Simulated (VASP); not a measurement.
# What spin-orbit coupling changes in Mo2N, part 4 of 4

Aim: run bands, DOS and a relaxation of Mo2N twice, without and with spin-orbit coupling. All runs use LDA. Left out of this account: 1 further run (self-consistent run: a reference on another mesh). The start is a cell from a database of measured crystal structures.

VASP 6.6.1, plane waves and PAW; the level of theory is named at each step.

Still holding for the runs below: This run has no spin polarisation, although Mo can carry a moment.

So far. Step 5 (Total and projected DOS (LDA + SOC)): The DOS at the Fermi level goes from 4.43 to 4.40 states/eV/cell, a number that is sensitive to the mesh. The run took 4.9 times the core time, with 80 spinor bands against 50. Of the states within 0.3 eV of the Fermi level, the largest shares in the PAW spheres are Mo d 79 %. The rest lies in smaller channels or between the spheres. Step 6 (Full relaxation (LDA)): It ends with a largest force of 0.002 eV/Å and a pressure of -0.06 GPa.

## (7) Relaxing cell and atoms (LDA + SOC)

This step: LDA, spin-orbit coupling, no spin polarisation; plane waves and PAW (Mo_sv, N) (VASP 6.6.1).

The same relaxation with spinors and spin-orbit coupling.

Input file INCAR:

```
SYSTEM = Mo2N
PREC = Accurate
ENCUT = 520
EDIFF = 1E-06
NELM = 100
ISMEAR = -1
SIGMA = 0.05
LREAL = .FALSE.
ALGO = Normal
GGA = CA
LNONCOLLINEAR = .TRUE.
MAGMOM = 0 0 0 0 0 0 0 0 0 0 0 0 0 0 0 0 0 0
NBANDS = 80
GGA_COMPAT = .FALSE.
LASPH = .TRUE.
LSORBIT = .TRUE.
LMAXMIX = 4
LORBIT = 11
LWAVE = .FALSE.
LCHARG = .FALSE.
KPAR = 4
IBRION = 2
NSW = 60
ISIF = 3
EDIFFG = -0.01
```

Input file POSCAR:

```
Mo2N
1.0
   -2.1000000000      2.1000000000      4.0000000000
    2.1000000000     -2.1000000000      4.0000000000
    2.1000000000      2.1000000000     -4.0000000000
Mo N
4 2
Direct
    0.2580000000      0.2580000000      0.0000000000
    0.0080000000      0.5080000000      0.5000000000
    0.4920000000      0.9920000000      0.5000000000
    0.7420000000      0.7420000000      0.0000000000
    0.0000000000      0.0000000000      0.0000000000
    0.7500000000      0.2500000000      0.5000000000
```

Input file KPOINTS:

```
Automatic mesh
0
Gamma
9 9 9
0 0 0
```

Potentials, in the order of the species: Mo_sv and N (LDA family, release 64).

Run with:

```bash
mpirun -np 4 vasp_ncl
```

Log:

```text
[... set-up lines as in an earlier step ...]
 entering main loop
       N       E                     dE             d eps       ncg     rms          rms(c)
[... 14 cycles as in an earlier step ...]
   1 F= -.69882865E+02 E0= -.69866171E+02  d E =-.698829E+02  mag=    -0.0000     0.0000    -0.0000
 curvature:   0.00 expect dE= 0.000E+00 dE for cont linesearch  0.000E+00
 trial: gam= 0.00000 g(F)=  0.568E-02 g(S)=  0.381E-01 ort = 0.000E+00 (trialstep = 0.100E+01)
 search vector abs. value=  0.438E-01
 bond charge predicted
       N       E                     dE             d eps       ncg     rms          rms(c)
DAV:   1    -0.705242346914E+02   -0.64137E+00   -0.21784E+01 12000   0.383E+01    0.114E+01
DAV:   2    -0.699144950143E+02    0.60974E+00   -0.19890E+00 12080   0.103E+01    0.193E+00
DAV:   3    -0.698551092804E+02    0.59386E-01   -0.26163E-01 13160   0.320E+00    0.117E+00
DAV:   4    -0.698573237810E+02   -0.22145E-02   -0.96006E-03 14592   0.630E-01    0.864E-01
DAV:   5    -0.698588644058E+02   -0.15406E-02   -0.15593E-03 13584   0.257E-01    0.440E-01
DAV:   6    -0.698591754300E+02   -0.31102E-03   -0.45164E-04 13480   0.123E-01    0.434E-02
DAV:   7    -0.698591665544E+02    0.88756E-05   -0.16527E-04 14608   0.586E-02    0.191E-02
DAV:   8    -0.698591615029E+02    0.50515E-05   -0.35054E-05 14224   0.292E-02    0.678E-03
DAV:   9    -0.698591613566E+02    0.14630E-06   -0.15933E-06 10264   0.811E-03
   2 F= -.69859161E+02 E0= -.69843047E+02  d E =0.237034E-01  mag=    -0.0000     0.0000    -0.0000
[...]
3 F= -.69890106E+02 E0= -.69873608E+02  d E =-.724143E-02  mag=    -0.0000     0.0000    -0.0000
[...]
4 F= -.69894370E+02 E0= -.69877439E+02  d E =-.426350E-02  mag=    -0.0000     0.0000    -0.0000
[...]
5 F= -.69894799E+02 E0= -.69877658E+02  d E =-.469319E-02  mag=     0.0000    -0.0000    -0.0000
[...]
6 F= -.69896893E+02 E0= -.69879374E+02  d E =-.209339E-02  mag=     0.0000     0.0000     0.0000
 trial-energy change:   -0.002093  1 .order   -0.002173   -0.003960   -0.000385
 step:   1.0623(harm=  1.0444)  dis= 0.00564  next Energy=   -69.896917 (dE=-0.212E-02)
 bond charge predicted
       N       E                     dE             d eps       ncg     rms          rms(c)
DAV:   1    -0.698972014356E+02   -0.30780E-03   -0.27312E-02 12032   0.135E+00    0.118E-01
DAV:   2    -0.698969808542E+02    0.22058E-03   -0.98870E-04 13144   0.238E-01    0.563E-02
DAV:   3    -0.698969017756E+02    0.79079E-04   -0.16997E-04 14504   0.899E-02    0.131E-02
DAV:   4    -0.698969017943E+02   -0.18643E-07   -0.91750E-06 14024   0.211E-02
   7 F= -.69896902E+02 E0= -.69879336E+02  d E =-.210238E-02  mag=     0.0000    -0.0000     0.0000
 curvature:  -0.85 expect dE=-0.491E-05 dE for cont linesearch -0.208E-05
 trial: gam= 0.00000 g(F)=  0.115E-05 g(S)=  0.463E-05 ort =-0.131E-03 (trialstep = 0.967E+00)
 search vector abs. value=  0.578E-05
 reached required accuracy - stopping structural energy minimisation
```

It took 25 min on 4 MPI ranks of Intel Xeon Platinum 8175M at 2.50GHz (Skylake/Cascade Lake), shared host; peak memory 3.2 GiB.

Parts of OUTCAR (step 7):

```text
   NELECT =      66.0000    total number of electrons

 E-fermi :  13.3732

 k-point     1 :       0.0000    0.0000    0.0000
  band No.  band energies     occupation
    ...
     66      12.6914      1.00000
     67      12.8180      0.99998
     68      12.8180      0.99998
     69      13.0129      0.99926
     70      13.0129      0.99926
     71      13.6762      0.00233
     72      13.6762      0.00233
     73      15.1669      0.00000
     74      15.1669      0.00000
     75      15.9027      0.00000
    ...

  Total       -0.0169613     -0.0169613      0.0008010      0.0000000      0.0000000      0.0000000
  in kB       -0.3895305     -0.3895305      0.0183948      0.0000000      0.0000000      0.0000000
  external PRESSURE =      -0.2535554 kB  Pullay stress =       0.0000000 kB

 POSITION                                       TOTAL-FORCE (eV/Angst)
 -----------------------------------------------------------------------------------
      0.00000      0.00000      2.06563        -0.000000     -0.000000     -0.002439
      2.09797      0.00000      0.08438         0.000000      0.000000     -0.002439
      2.09797      0.00000      3.87812        -0.000000     -0.000000      0.002439
      0.00000      0.00000      5.85936        -0.000000     -0.000000      0.002439
     -0.00000      0.00000      0.00000         0.000000      0.000000      0.000000
      0.00000      2.09797      1.98125         0.000000      0.000000     -0.000000
 -----------------------------------------------------------------------------------
    total drift:                               -0.000000      0.000000     -0.000000

  FREE ENERGIE OF THE ION-ELECTRON SYSTEM (eV)
  ---------------------------------------------------
  free  energy   TOTEN  =       -69.8969017943 eV

  energy  without entropy=      -69.8617709068  energy(sigma->0) =      -69.87933635

 Spin-Orbit-Coupling matrix elements
 Ion:    1  E_soc:     -0.2054439
 Ion:    2  E_soc:     -0.2054439
 Ion:    3  E_soc:     -0.2054439
 Ion:    4  E_soc:     -0.2054439
 Ion:    5  E_soc:     -0.0002065
 Ion:    6  E_soc:     -0.0002065

 magnetization (x)
# of ion       s       p       d       tot
------------------------------------------
    1       -0.000   0.000   0.000  -0.000
    2       -0.000   0.000  -0.000  -0.000
    3       -0.000   0.000   0.000  -0.000
    4        0.000   0.000   0.000   0.000
    5       -0.000  -0.000   0.000  -0.000
    6       -0.000  -0.000   0.000  -0.000
--------------------------------------------------
tot         -0.000  -0.000  -0.000  -0.000

 magnetization (y)
# of ion       s       p       d       tot
------------------------------------------
    1        0.000   0.000  -0.000  -0.000
    2        0.000   0.000   0.000   0.000
    3        0.000   0.000  -0.000  -0.000
    4        0.000  -0.000   0.000   0.000
    5        0.000   0.000   0.000   0.000
    6        0.000   0.000   0.000   0.000
--------------------------------------------------
tot          0.000  -0.000  -0.000   0.000

 magnetization (z)
# of ion       s       p       d       tot
------------------------------------------
    1        0.000   0.000   0.000   0.000
    2       -0.000  -0.000   0.000   0.000
    3       -0.000   0.000   0.000   0.000
    4       -0.000  -0.000  -0.000  -0.000
    5        0.000   0.000   0.000   0.000
    6       -0.000   0.000   0.000  -0.000
--------------------------------------------------
tot         -0.000  -0.000   0.000   0.000

[... 9 parts as in an earlier step ...]

[... 9 further parts left out ...]
```

Relaxation path:

```
step  energy less that of the first step (eV)  largest force (eV/Å)  pressure (GPa)  volume (Å³)
   1                                   0.0000                0.1716           -2.85        70.56
   2                                   0.0237                0.2038            7.62        68.45
   3                                  -0.0072                0.1846            0.42        69.86
   4                                  -0.0115                0.0501            0.07        69.84
   5                                  -0.0119                0.0122           -0.06        69.83
   6                                  -0.0140                0.0034           -0.06        69.77
   7                                  -0.0140                0.0024           -0.03        69.76
```

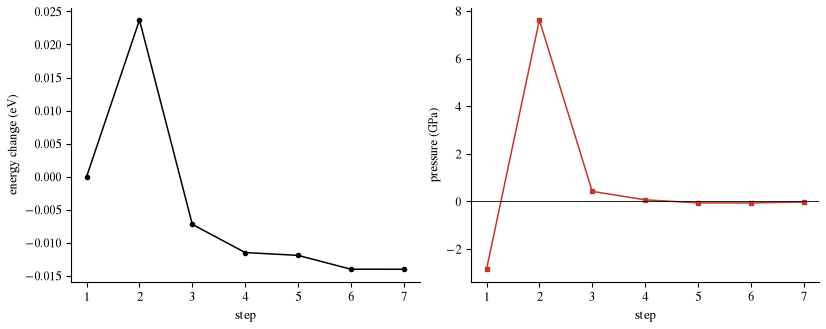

Energy and pressure along the relaxation.

```csv
"conventional cell, symmetrised",before,after,change
a (Å),4.200,4.196,-0.1 %
b (Å),4.200,4.196,-0.1 %
c (Å),8.000,7.925,-0.9 %
volume (Å³/atom),11.76,11.63,-1.1 %
```

The atoms that moved most (Å, as changes of fractional coordinates times the final cell):

```
atom     dx     dy      dz  length
 Mo4  0.000  0.000  -0.021   0.021
 Mo2  0.000  0.000   0.021   0.021
 Mo3  0.000  0.000  -0.021   0.021
 Mo1  0.000  0.000   0.021   0.021
```

The relaxed structure:

```xyz
6
Lattice="-2.0980 2.0980 3.9625 2.0980 -2.0980 3.9625 2.0980 2.0980 -3.9625" Properties=species:S:1:pos:R:3 pbc="T T T"
Mo    0.0000    0.0000    2.0656
Mo    2.0980    0.0000    0.0844
Mo    2.0980    0.0000    3.8781
Mo    0.0000    0.0000    5.8594
N     0.0000    0.0000    0.0000
N     0.0000    2.0980    1.9812
```

This step gave:

| Item | Value |
| --- | --- |
| bands | 80 |
| free energy (TOTEN) | -69.8969 eV |
| energy at zero smearing | -69.8793 eV |
| pressure | -0.02536 GPa |
| SCF cycles over all ionic steps | 55 |

On-site spin-orbit energy by atom:

| atom | on-site spin-orbit energy (eV) |
| --- | --- |
| Mo1 | -0.205 |
| Mo2 | -0.205 |
| Mo3 | -0.205 |
| Mo4 | -0.205 |
| N5 | 0.000 |
| N6 | 0.000 |

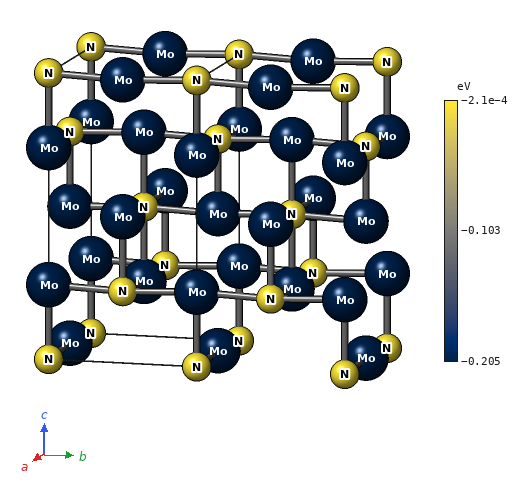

Atoms coloured by on-site spin-orbit energy. 1×2×1 conventional cells are drawn. Some periodic images of atoms are drawn too.

The cell ends at 11.63 Å³/atom, under 0.05 % from the run without the coupling. The run took 5.5 times the core time, with 80 spinor bands against 40.

## (8) The runs together

| quantity | without | with spin-orbit coupling |
| --- | --- | --- |
| gap (eV) | none | none |
| core minutes, bands | 11 | 59 |
| DOS at the Fermi level (states/eV/cell) | 4.43 | 4.40 |
| core minutes, DOS | 5.3 | 26 |
| relaxed volume (Å³/atom) | 11.63 | 11.63 |
| core minutes, relaxation | 19 | 101 |

## (9) What came out

- gap (eV), without → with: none → none
- DOS at the Fermi level (states/eV/cell), without → with: 4.43 → 4.40
- relaxed volume (Å³/atom), without → with: 11.63 → 11.63

In words: Mo2N has no gap with or without spin-orbit coupling. The relaxed volume moves by under 0.05 %. The spinor runs cost 4.9 to 5.5 times as much, on a shared host. Magnetism was not tested.

[Lines on the potential files, build, host, timing and source positions are cut from VASP's logs without a mark.]

[Logs are printed without paths, hosts, clocks, repeated set-up lines and the standing remarks that a program may print on its own settings, such as how far it seeks lower states.]

[Hosts, paths, dates, database ids (printed as entryN), source tags and the programs' standing remarks are cut or masked in the printed files.]

[A measured line is paired with the nearest computed mode of its activity, which favours agreement.]

[In band tables of VASP the shares of atoms and orbitals are scaled to a sum of 1 inside the atoms' spheres.]
